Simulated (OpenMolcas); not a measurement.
# Multiconfigurational calculation, with input and output: Cr³⁺

- system: Cr³⁺, among 6 point charges of −1.43 e at 2.11 Å, octahedron (Oh), whose field is part of the energies.
- method: state-averaged SS-CASPT2, IPEA shift 0.25, imaginary shift 0.1 hartree, closed shells 3s 3p correlated, active space 3 electrons in the shell 3d, basis ANO-RCC-VDZP, DKH2 scalar Hamiltonian, spin-orbit coupling by RASSI with atomic mean-field integrals (OpenMolcas)

Input file:
```
&GATEWAY
Coord
1

Cr 0.0 0.0 0.0
Basis=ANO-RCC-VDZP
Group=XYZ
NoMove
AngMom=0.0 0.0 0.0
AMFI
XField
3 Angstrom 0
2.110000 0.000000 0.000000 -1.430000
0.000000 2.110000 0.000000 -1.430000
0.000000 0.000000 2.110000 -1.430000
&SEWARD
&RASSCF
FileOrb=start.orb
Symmetry=1
Spin=4
nActEl=3 0 0
Inactive=3 6
Ras2=5 0
CIRoot=10 10 1
SDav=10
CIMx=300
Iter=120 100
PrWF=0.3
OrbListing=Nothing
MaxOrb=0
>>> COPY $Project.JobIph JOB001
&RASSCF
FileOrb=start.orb
Symmetry=1
Spin=2
nActEl=3 0 0
Inactive=3 6
Ras2=5 0
CIRoot=40 40 1
SDav=40
CIMx=300
Iter=120 100
PrWF=0.3
OrbListing=Nothing
MaxOrb=0
>>> COPY $Project.JobIph JOB002
&RASSI
NrOfJobIphs=2 10 40
1 2 3 4 5 6 7 8 9 10
1 2 3 4 5 6 7 8 9 10 11 12 13 14 15 16 17 18 19 20 21 22 23 24 25 26 27
28 29 30 31 32 33 34 35 36 37 38 39 40
IphNames
JOB001
JOB002
EJob
SpinOrbit
DIPRint=1.0
SOCoupling=1000.0
Subsets=2
Property=9
'ANGMOM' 1 'ANGMOM' 2 'ANGMOM' 3 'MLTPL  1' 1 'MLTPL  1' 2 'MLTPL  1' 3
'AMFI' 1 'AMFI' 2 'AMFI' 3
SOProperty=3
'ANGMOM' 1 'ANGMOM' 2 'ANGMOM' 3
>>> COPY JOB001 $Project.JobIph
&CASPT2
Multistate=10 1 2 3 4 5 6 7 8 9 10
NoMult
Frozen=2 3
IPEA=0.25
Imaginary=0.1
MaxIter=60
WThr=0.0 0.3 0.05
PrWF=0.5
NoMix
>>> COPY JOB002 $Project.JobIph
&CASPT2
Multistate=40 1 2 3 4 5 6 7 8 9 10 11 12 13 14 15 16 17 18 19 20 21 22
23 24 25 26 27 28 29 30 31 32 33 34 35 36 37 38 39 40
NoMult
Frozen=2 3
IPEA=0.25
Imaginary=0.1
MaxIter=60
WThr=0.0 0.3 0.05
PrWF=0.5
NoMix
```

The file start.orb holds starting orbitals from an earlier step. A driver script formed the levels outside the program, from RASSI's spin-orbit matrix and the CASPT2 energies (for multi-state variants, the effective Hamiltonian), averaged over the components of each term or state. The log and the time are those of the CASPT2 step.

Hardware: 1 CPU thread, shared host.

The program's output (extracts):
```
--- CASPT2 ---
Orbital specifications:
      -----------------------

      Symmetry species                           1   2
                                                ag  au
      Frozen orbitals                            2   3
      Inactive orbitals                          1   3
      Active orbitals                            5   0
      Secondary orbitals                         7  13
      Deleted orbitals                           0   0
      Number of basis functions                 15  19
Type of calculation                        SS-CASPT2
      Fock operator                              state-specific
      IPEA shift                                 0.25
      Real shift                                 0.00
      Imaginary shift                            0.10
      The input orbitals will be transformed to quasi-canonical
Reference energy:       -1054.2317900368
      E2 (Non-variational):      -0.2554094586
      Shift correction:          -0.0000790921
      E2 (Variational):          -0.2554885507
      Total energy:           -1054.4872785875
      Residual norm:              0.0000004716
      Reference weight:           0.95944
      Contributions to the CASPT2 correlation energy
      Active & Virtual Only:         -0.0160898484
      One Inactive Excited:          -0.1111524917
      Two Inactive Excited:          -0.1281671185
Reference energy:       -1054.2191865226
      E2 (Non-variational):      -0.2552221701
      Shift correction:          -0.0000789846
      E2 (Variational):          -0.2553011547
      Total energy:           -1054.4744876774
      Residual norm:              0.0000008452
      Reference weight:           0.95942
      Contributions to the CASPT2 correlation energy
      Active & Virtual Only:         -0.0158073471
      One Inactive Excited:          -0.1112705123
      Two Inactive Excited:          -0.1281443107
::    CASPT2 Root  1     Total energy:  -1054.48727859
::    CASPT2 Root  2     Total energy:  -1054.47448768
::    CASPT2 Root  3     Total energy:  -1054.47455740
::    CASPT2 Root  4     Total energy:  -1054.47367092
::    CASPT2 Root  5     Total energy:  -1054.46334916
::    CASPT2 Root  6     Total energy:  -1054.46444190
::    CASPT2 Root  7     Total energy:  -1054.46372629
::    CASPT2 Root  8     Total energy:  -1054.40642999
::    CASPT2 Root  9     Total energy:  -1054.40634894
::    CASPT2 Root 10     Total energy:  -1054.40680141
--- CASPT2 ---
Orbital specifications:
      -----------------------

      Symmetry species                           1   2
                                                ag  au
      Frozen orbitals                            2   3
      Inactive orbitals                          1   3
      Active orbitals                            5   0
      Secondary orbitals                         7  13
      Deleted orbitals                           0   0
      Number of basis functions                 15  19
Type of calculation                        SS-CASPT2
      Fock operator                              state-specific
      IPEA shift                                 0.25
      Real shift                                 0.00
      Imaginary shift                            0.10
      The input orbitals will be transformed to quasi-canonical
Reference energy:       -1054.1439907666
      E2 (Non-variational):      -0.2669513046
      Shift correction:          -0.0000989162
      E2 (Variational):          -0.2670502208
      Total energy:           -1054.4110409874
      Residual norm:              0.0000003775
      Reference weight:           0.95548
      Contributions to the CASPT2 correlation energy
      Active & Virtual Only:         -0.0204534696
      One Inactive Excited:          -0.1157890263
      Two Inactive Excited:          -0.1307088087
Reference energy:       -1054.1439907666
      E2 (Non-variational):      -0.2669692103
      Shift correction:          -0.0000989361
      E2 (Variational):          -0.2670681464
      Total energy:           -1054.4110589130
      Residual norm:              0.0000003778
      Reference weight:           0.95547
      Contributions to the CASPT2 correlation energy
      Active & Virtual Only:         -0.0204534584
      One Inactive Excited:          -0.1158067704
      Two Inactive Excited:          -0.1307089816
::    CASPT2 Root  1     Total energy:  -1054.41104099
::    CASPT2 Root  2     Total energy:  -1054.41105891
::    CASPT2 Root  3     Total energy:  -1054.40933441
::    CASPT2 Root  4     Total energy:  -1054.40931419
::    CASPT2 Root  5     Total energy:  -1054.40941323
::    CASPT2 Root  6     Total energy:  -1054.40816007
::    CASPT2 Root  7     Total energy:  -1054.40256193
::    CASPT2 Root  8     Total energy:  -1054.40257861
::    CASPT2 Root  9     Total energy:  -1054.40247664
::    CASPT2 Root 10     Total energy:  -1054.38501297
::    CASPT2 Root 11     Total energy:  -1054.38506929
::    CASPT2 Root 12     Total energy:  -1054.38520427
::    CASPT2 Root 13     Total energy:  -1054.38323442
::    CASPT2 Root 14     Total energy:  -1054.38318676
::    CASPT2 Root 15     Total energy:  -1054.38324209
::    CASPT2 Root 16     Total energy:  -1054.37819578
::    CASPT2 Root 17     Total energy:  -1054.37781578
::    CASPT2 Root 18     Total energy:  -1054.37131959
::    CASPT2 Root 19     Total energy:  -1054.37065448
::    CASPT2 Root 20     Total energy:  -1054.37099628
::    CASPT2 Root 21     Total energy:  -1054.36777547
::    CASPT2 Root 22     Total energy:  -1054.36783844
::    CASPT2 Root 23     Total energy:  -1054.36785828
::    CASPT2 Root 24     Total energy:  -1054.36935806
::    CASPT2 Root 25     Total energy:  -1054.36995930
::    CASPT2 Root 26     Total energy:  -1054.36915002
::    CASPT2 Root 27     Total energy:  -1054.35477807
::    CASPT2 Root 28     Total energy:  -1054.35481304
::    CASPT2 Root 29     Total energy:  -1054.31476888
::    CASPT2 Root 30     Total energy:  -1054.31224725
```

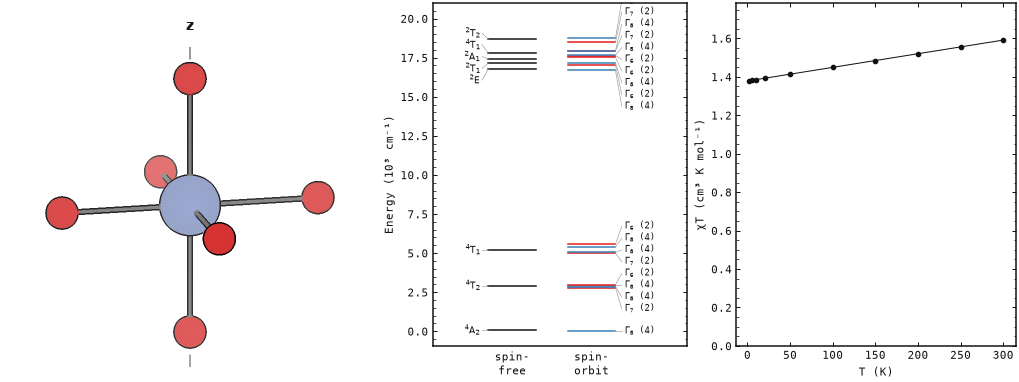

*Cr³⁺ (3d³) among 6 point charges of −1.43 e at 2.11 Å, arranged as: octahedron (Oh), with its levels and susceptibility. Labels give the representation in O, Td, D4 or D3 as the site allows (double group for half-integer spin) where it could be assigned and, in brackets, the degeneracy; spin-free states, where drawn, share the zero of the spin-orbit levels. Powder susceptibility by Van Vleck's formula.*

The ground level is Γ₈, 4-fold degenerate, 100 % from states of spin multiplicity 4. The next level lies at 2,780 cm⁻¹ (Γ₇). The lowest spin-free state is ⁴A₂, from the free-ion F term; of the same spin there follow at 2,860 cm⁻¹ (⁴T₂), 5,140 cm⁻¹ (⁴T₁) and 17,700 cm⁻¹ (⁴T₁) above it. χT is 1.38 cm³ K mol⁻¹ at 2 K and 1.59 at 300 K, an effective moment of 3.57 μB.

Results in brief:

- outcome: converged; degenerate states are split by up to 240 cm⁻¹
- energy of the lowest spin-free term: −1054.48728 hartree
- energy of the lowest spin-orbit level: −1054.48757 hartree
- CASPT2 correlation energy: −0.2555 hartree
- largest spread among components of a term: 239.8 cm⁻¹
- lowest reference weight: 0.949
- wall time: 2.5 s

Notes:

The components of ⁴T1, which symmetry makes degenerate, are split by 240 cm⁻¹ in CASPT2, and those of 7 more by over 50 cm⁻¹. This is an artefact; the levels of such states rest on averages and are uncertain by about as much. Caveats: point charges lack covalency, field too small at true ligand charges.
